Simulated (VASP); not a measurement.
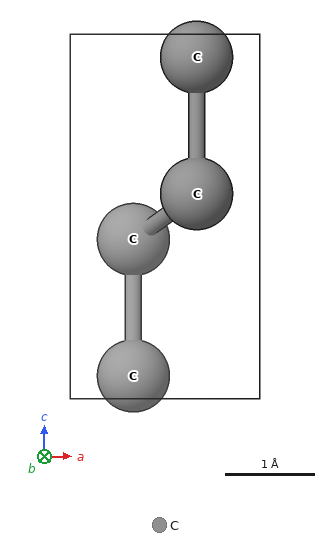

The input geometry (ball-and-stick view of the cell of the calculation, along the b axis). An atom can appear more than once, as a periodic image.

**Run report: C, single-point calculation at one volume of an equation of state**

- system: C (P6₃/mmc, 4 atoms in the cell)
- method: Kohn-Sham DFT of a periodic cell, LDA, VASP PAW LDA potentials, recommended, no spin polarisation (VASP 6.6.1)

The structure derives from an entry of the Crystallography Open Database.

## INCAR
```
PREC = Accurate
ENCUT = 520
EDIFF = 1E-6
ISMEAR = 0
SIGMA = 0.02
LREAL = False
LASPH = True
NELM = 100
ALGO = Normal
ISIF = 2
LWAVE = False
LCHARG = False
KPAR = 2
```

## KPOINTS
```
Automatic mesh
0
Gamma
  10 10 6
```

## POSCAR
```
C                                       
1.0
    2.4848806046      0.0000000000      0.0000000000
   -1.2424403023      2.1519697289      0.0000000000
    0.0000000000      0.0000000000      4.1384708537
  C             
     4
Direct
     0.6666666667000030    0.3333333332999970    0.9371716641850362
     0.3333333332999970    0.6666666667000030    0.4371716641850362
     0.6666666667000030    0.3333333332999970    0.5628283358149638
     0.3333333332999970    0.6666666667000030    0.0628283358149639
```

Launch command:
```bash
cat potpaw_LDA.64/C/POTCAR > POTCAR
mpirun -np 2 vasp_std > vasp.out
```

## OSZICAR
```
N       E                     dE             d eps       ncg     rms          rms(c)
DAV:   1     0.250631874546E+02    0.25063E+02   -0.87562E+03  1344   0.130E+03
DAV:   2    -0.398217937777E+02   -0.64885E+02   -0.59962E+02  1904   0.217E+02
DAV:   3    -0.420940401768E+02   -0.22722E+01   -0.22557E+01  1744   0.384E+01
DAV:   4    -0.421162514998E+02   -0.22211E-01   -0.22186E-01  1668   0.426E+00
DAV:   5    -0.421166177949E+02   -0.36630E-03   -0.36621E-03  1748   0.493E-01    0.831E+00
DAV:   6    -0.408371713556E+02    0.12794E+01   -0.88468E-01  1484   0.746E+00    0.483E+00
DAV:   7    -0.403913656582E+02    0.44581E+00   -0.10057E+00  1532   0.805E+00    0.106E+00
DAV:   8    -0.403904760591E+02    0.88960E-03   -0.18529E-02  1684   0.121E+00    0.472E-02
DAV:   9    -0.403904584931E+02    0.17566E-04   -0.27788E-04  1616   0.149E-01    0.258E-02
DAV:  10    -0.403904642860E+02   -0.57929E-05   -0.11424E-05  1708   0.294E-02    0.499E-03
DAV:  11    -0.403904635553E+02    0.73066E-06   -0.17177E-06  1292   0.108E-02
   1 F= -.40390464E+02 E0= -.40390464E+02  d E =-.674458E-32
```

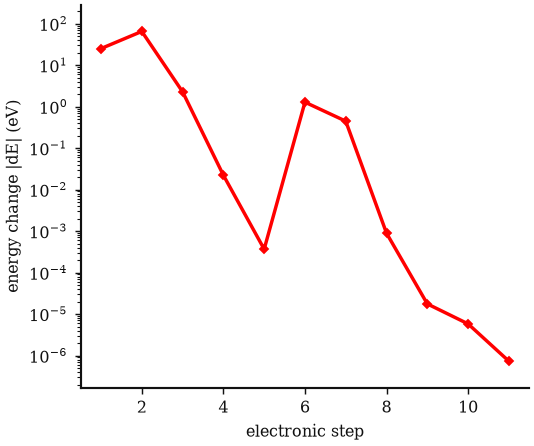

Convergence of the self-consistent field: energy change |dE| against the electronic step. It takes 11 electronic steps. The density is held fixed in the first few steps, and dE rises again when its update begins.

## Parts of OUTCAR
```
PREC = Accurate
   ENCUT = 520
   EDIFF = 1E-6
   ISMEAR = 0
   LREAL = False
   LASPH = True
   NELM = 100
   ISIF = 2

 ion  position               nearest neighbor table
   1  0.667  0.333  0.937-   4 1.53   4 1.53   4 1.53   3 1.55
   2  0.333  0.667  0.437-   3 1.53   3 1.53   3 1.53   4 1.55
   3  0.667  0.333  0.563-   2 1.53   2 1.53   2 1.53   1 1.55
   4  0.333  0.667  0.063-   1 1.53   1 1.53   1 1.53   2 1.55

  LATTYP: Found a hexagonal cell.
 ALAT       =     2.4848806046
 C/A-ratio  =     1.6654606447

  Lattice vectors:

 A1 = (   2.4848806046,   0.0000000000,   0.0000000000)
 A2 = (  -1.2424403023,   2.1519697289,   0.0000000000)
 A3 = (   0.0000000000,   0.0000000000,   4.1384708537)

Analysis of symmetry for initial positions (statically):
=====================================================================
 Subroutine PRICEL returns:
 Original cell was already a primitive cell.

 Routine SETGRP: Setting up the symmetry group for a
 hexagonal supercell.

 Subroutine GETGRP returns: Found 24 space group operations
 (whereof 12 operations were pure point group operations)
 out of a pool of 24 trial point group operations.

The static configuration has the point symmetry D_3d.
 The point group associated with its full space group is D_6h.

Analysis of symmetry for dynamics (positions and initial velocities):
=====================================================================
 Subroutine PRICEL returns:
 Original cell was already a primitive cell.

 Routine SETGRP: Setting up the symmetry group for a
 hexagonal supercell.

 Subroutine GETGRP returns: Found 24 space group operations
 (whereof 12 operations were pure point group operations)
 out of a pool of 24 trial point group operations.

The dynamic configuration has the point symmetry D_3d.
 The point group associated with its full space group is D_6h.

 Subroutine INISYM returns: Found 24 space group operations
 (whereof 12 operations are pure point group operations),
 and found     1 'primitive' translations

----------------------------------------------------------------------------------------

                                     Primitive cell

  volume of cell :      22.1300

  direct lattice vectors                    reciprocal lattice vectors
     2.484880605  0.000000000  0.000000000     0.402433822  0.232345276  0.000000000
    -1.242440302  2.151969729  0.000000000     0.000000000  0.464690551  0.000000000
     0.000000000  0.000000000  4.138470854     0.000000000  0.000000000  0.241635144

  length of vectors
     2.484880605  2.484880605  4.138470854     0.464690551  0.464690551  0.241635144

  position of ions in fractional coordinates (direct lattice)
     0.666666667  0.333333333  0.937171664
     0.333333333  0.666666667  0.437171664
     0.666666667  0.333333333  0.562828336
     0.333333333  0.666666667  0.062828336

  ion indices of the primitive-cell ions
   primitive index   ion index
                 1           1
                 2           2
                 3           3
                 4           4

----------------------------------------------------------------------------------------

 KPOINTS: Automatic mesh

Automatic generation of k-mesh.
 Grid dimensions read from file:
 generate k-points for:   10   10    6

 Generating k-lattice:

  Cartesian coordinates                     Fractional coordinates (reciprocal lattice)
     0.040243382  0.023234528  0.000000000     0.100000000 -0.000000000  0.000000000
     0.000000000  0.046469055  0.000000000     0.000000000  0.100000000  0.000000000
     0.000000000  0.000000000  0.040272524     0.000000000  0.000000000  0.166666667

  Length of vectors
     0.046469055  0.046469055  0.040272524

  Shift w.r.t. Gamma in fractional coordinates (k-lattice)
     0.000000000  0.000000000  0.000000000

 Subroutine IBZKPT returns following result:
 ===========================================

 Found     56 irreducible k-points:

 Following reciprocal coordinates:
            Coordinates               Weight
  0.000000  0.000000  0.000000      1.000000
  0.100000  0.000000  0.000000      6.000000
  0.200000  0.000000  0.000000      6.000000
  0.300000  0.000000  0.000000      6.000000
  0.400000  0.000000  0.000000      6.000000
  0.500000  0.000000  0.000000      3.000000
  0.100000  0.100000  0.000000      6.000000
  0.200000  0.100000  0.000000     12.000000
  0.300000  0.100000  0.000000     12.000000
  0.400000  0.100000  0.000000     12.000000
  0.200000  0.200000  0.000000      6.000000
  0.300000  0.200000  0.000000     12.000000
  0.400000  0.200000  0.000000      6.000000
  0.300000  0.300000  0.000000      6.000000
  0.000000  0.000000  0.166667      2.000000
  0.100000  0.000000  0.166667     12.000000
  0.200000  0.000000  0.166667     12.000000
  0.300000  0.000000  0.166667     12.000000
  0.400000  0.000000  0.166667     12.000000
  0.500000  0.000000  0.166667      6.000000
  0.100000  0.100000  0.166667     12.000000
  0.200000  0.100000  0.166667     24.000000
  0.300000  0.100000  0.166667     24.000000
  0.400000  0.100000  0.166667     24.000000
 [... further k-points ...]
   k-points           NKPTS =     56   k-points in BZ     NKDIM =     56   number of bands    NBANDS=     12
   number of dos      NEDOS =    301   number of ions     NIONS =      4
   total plane-waves  NPLWV =  10368
   dimension x,y,z NGX =    18 NGY =   18 NGZ =   32
   dimension x,y,z NGXF=    36 NGYF=   36 NGZF=   64
   ions per type =               4
   NGX,Y,Z   is equivalent  to a cutoff of  12.04, 12.04, 12.85 a.u.
   NGXF,Y,Z  is equivalent  to a cutoff of  24.09, 24.09, 25.71 a.u.
 SYSTEM =  unknown system
   PREC   = accura    normal or accurate (medium, high low for compatibility)
   ISTART =      0    job   : 0-new  1-cont  2-samecut
   ICHARG =      2    charge: 1-file 2-atom 10-const
   ISPIN  =      1    spin polarized calculation?
   LNONCOLLINEAR =      F non collinear calculations
   LSORBIT =      F    spin-orbit coupling
   LASPH  =      T    aspherical Exc in radial PAW
   ENCUT  =  520.0 eV  38.22 Ry    6.18 a.u.   4.62  4.62  7.69*2*pi/ulx,y,z
   NELM   =    100;   NELMIN=  2; NELMDL= -5     # of ELM steps
   EDIFF  = 0.1E-05   stopping-criterion for ELM
   LREAL  =      F    real-space projection
   EDIFFG = 0.1E-04   stopping-criterion for IOM
   NSW    =      0    number of steps for IOM
   IBRION =     -1    ionic relax: 0-MD 1-quasi-New 2-CG
   NFREE  =      0    steps in history (QN), initial steepest desc. (CG)
   ISIF   =      2    stress and relaxation
   ISYM   =      2    0-nonsym 1-usesym 2-fastsym
   POTIM  = 0.5000    time-step for ionic-motion
   TEBEG  =    0.0;   TEEND  =   0.0 temperature during run
   PSTRESS=    0.0 pullay stress
   NELECT =      16.0000    total number of electrons
   NUPDOWN=      -1.0000    fix difference up-down
   EMIN   =  10.00;   EMAX   =-10.00  energy-range for DOS
   EFERMI =   0.00;   METHOD = LEGACY
   ISMEAR =     0;   SIGMA  =   0.02  broadening in eV -4-tet -1-fermi 0-gaus
   EFERMI_NEDOS =   21; number of points for ismear=-14 and -15
   IALGO  =     38    algorithm
   IMIX   =      4    mixing-type and parameters
     AMIX     =   0.40;   BMIX     =  1.00
     AMIX_MAG =   1.60;   BMIX_MAG =  1.00
  volume/ion in A,a.u.               =       5.53        37.34
  Fermi-wavevector in a.u.,A,eV,Ry     =   1.469335  2.776641 29.374254  2.158947
  Thomas-Fermi vector in A             =   2.584725
   LORBIT       =      0    0 simple, 1 ext, 2 COOP (PROOUT), +10 PAW based schemes
   GGA     = CA    functional components
   LHFCALC =     F    Hartree Fock is set to
   AEXX    =    0.0000 exact exchange contribution
   IVDW    =     0    specifies the selected vdW correction
   LEPSILON=     F    determine dielectric tensor
   LRPA    =     F    only Hartree local field effects (RPA)
 non-spin polarized calculation
 Gauss-broadening in eV      SIGMA  =   0.02
  energy-cutoff  :      520.00
  volume of cell :       22.13
 maximum number of plane-waves:       610
   NGX =  9   NGY =  9   NGZ = 15

 number of electron      15.9999992 magnetization

 Free energy of the ion-electron system (eV)
  ---------------------------------------------------
  ext. energy  EPLUGINS =         0.00000000
  ---------------------------------------------------
  free energy    TOTEN  =       -40.39046356 eV

  energy without entropy =      -40.39046356  energy(sigma->0) =      -40.39046356

 E-fermi :  10.5554     XC(G=0): -13.6146     alpha+bet :-18.4249

 val. band max:       10.3955400674   @ k =   0.0000   0.0000   0.0000
 cond. band min:      13.6336474234   @ k =   0.3000   0.3000   0.0000
 fundamental gap:      3.2381073560
 Fermi energy:        10.5554002035

 k-point     1 :       0.0000    0.0000    0.0000
  band No.  band energies     occupation
      1     -11.5831      2.00000
      2      -5.8130      2.00000
      3      -3.5807      2.00000
      4       7.2508      2.00000
      5       7.2508      2.00000
      6       9.8773      2.00000
      7      10.3955      2.00000
      8      10.3955      2.00000
      9      15.3606      0.00000
     10      15.3606      0.00000
     11      15.7418      0.00000
     12      19.0062      0.00000

 k-point     2 :       0.1000    0.0000    0.0000
  band No.  band energies     occupation
      1     -11.3305      2.00000
      2      -5.5879      2.00000
      3      -3.3410      2.00000
      4       6.0554      2.00000
      5       6.7417      2.00000
      6       9.3824      2.00000
      7       9.5086      2.00000
      8       9.9444      2.00000
      9      15.4926      0.00000
     10      16.0155      0.00000
     11      16.1723      0.00000
     12      19.7280      0.00000

 k-point     3 :       0.2000    0.0000    0.0000
  band No.  band energies     occupation
      1     -10.5765      2.00000
      2      -4.9155      2.00000
      3      -2.6440      2.00000
      4       3.4236      2.00000
      5       5.6866      2.00000
      6       7.1511      2.00000
      7       8.4990      2.00000
      8       8.9809      2.00000
      9      15.4565      0.00000
     10      16.9681      0.00000
     11      17.3097      0.00000
     12      20.6713      0.00000

 k-point     4 :       0.3000    0.0000    0.0000
  band No.  band energies     occupation
      1      -9.3363      2.00000
      2      -3.8070      2.00000
      3      -1.6445      2.00000
      4       0.5595      2.00000
      5       4.5813      2.00000
      6       4.6865      2.00000
      7       6.9872      2.00000
      8       8.0454      2.00000
      9      15.2380      0.00000
     10      17.8006      0.00000
     11      18.2656      0.00000
     12      19.9566      0.00000

 k-point     5 :       0.4000    0.0000    0.0000
  band No.  band energies     occupation
      1      -7.6607      2.00000
      2      -2.6760      2.00000
      3      -2.2962      2.00000
      4       0.1345      2.00000
      5       2.0883      2.00000
      6       4.0184      2.00000
      7       5.2654      2.00000
      8       7.4128      2.00000
      9      15.0124      0.00000
     10      18.5288      0.00000
     11      18.6354      0.00000
     12      18.7450      0.00000

 [... the levels of 18 k-points are left out ...]

 k-point    24 :       0.4000    0.1000    0.1667
  band No.  band energies     occupation
      1      -6.3853      2.00000
      2      -3.5609      2.00000
      3      -2.2617      2.00000
      4       0.3300      2.00000
      5       2.0326      2.00000
      6       3.1193      2.00000
      7       5.1200      2.00000
      8       6.1599      2.00000
      9      16.2163      0.00000
     10      16.7882      0.00000
     11      18.8461      0.00000
     12      20.1150      0.00000

 [... further k-points ...]

------------------------ aborting loop because EDIFF is reached ----------------------------------------

  FORCE on cell =-STRESS in cart. coord.  units (eV):
  Direction    XX          YY          ZZ          XY          YZ          ZX
  --------------------------------------------------------------------------------------
  -------------------------------------------------------------------------------------
  Total        0.0988804      0.0988804      0.1103468      0.0000000      0.0000000      0.0000000
  in kB        7.1587817      7.1587817      7.9889345      0.0000000      0.0000000      0.0000000
  external PRESSURE =       7.4354993 kB  Pullay stress =       0.0000000 kB

 VOLUME and BASIS-vectors are now :
 -----------------------------------------------------------------------------
  energy-cutoff  :      520.00
  volume of cell :       22.13
      direct lattice vectors                 reciprocal lattice vectors
     2.484880605  0.000000000  0.000000000     0.402433822  0.232345276  0.000000000
    -1.242440302  2.151969729  0.000000000     0.000000000  0.464690551  0.000000000
     0.000000000  0.000000000  4.138470854     0.000000000  0.000000000  0.241635144

 POSITION                                       TOTAL-FORCE (eV/Angst)
 -----------------------------------------------------------------------------------
      1.24244      0.71732      3.87846         0.000000     -0.000000     -0.002907
     -0.00000      1.43465      1.80922         0.000000     -0.000000     -0.002907
      1.24244      0.71732      2.32925        -0.000000      0.000000      0.002907
     -0.00000      1.43465      0.26001        -0.000000      0.000000      0.002907
 -----------------------------------------------------------------------------------
    total drift:                                0.000000     -0.000000      0.000000

  FREE ENERGIE OF THE ION-ELECTRON SYSTEM (eV)
  ---------------------------------------------------
  free  energy   TOTEN  =       -40.3904635553 eV

  energy  without entropy=      -40.3904635553  energy(sigma->0) =      -40.39046356
```

## CONTCAR
```
C
   1.00000000000000
     2.4848806045999998    0.0000000000000000    0.0000000000000000
    -1.2424403022999999    2.1519697289000002    0.0000000000000000
     0.0000000000000000    0.0000000000000000    4.1384708537000003
  C
     4
Direct
     0.6666666667000030    0.3333333332999970    0.9371716641850369
     0.3333333332999970    0.6666666667000030    0.4371716641850369
     0.6666666667000030    0.3333333332999970    0.5628283358149631
     0.3333333332999970    0.6666666667000030    0.0628283358149631

  0.00000000E+00  0.00000000E+00  0.00000000E+00
  0.00000000E+00  0.00000000E+00  0.00000000E+00
  0.00000000E+00  0.00000000E+00  0.00000000E+00
  0.00000000E+00  0.00000000E+00  0.00000000E+00
```

## Key numbers

| quantity | value |
| --- | --- |
| outcome | converged |
| space group (tolerance 0.01 Å) | P6₃/mmc (194) |
| electrons treated | 16 |
| free energy | −40.3905 eV |
| gap on the k-point mesh | 3.24 eV |
| pressure | 0.74 GPa |
| largest force (length of the vector) | 0.003 eV/Å |
| hardware | 2 threads of AMD EPYC (Zen 3), 360 GiB of memory available, shared host |
| wall time | 11 s (CPU time 20 s) |
| peak memory | 0.09 GiB |
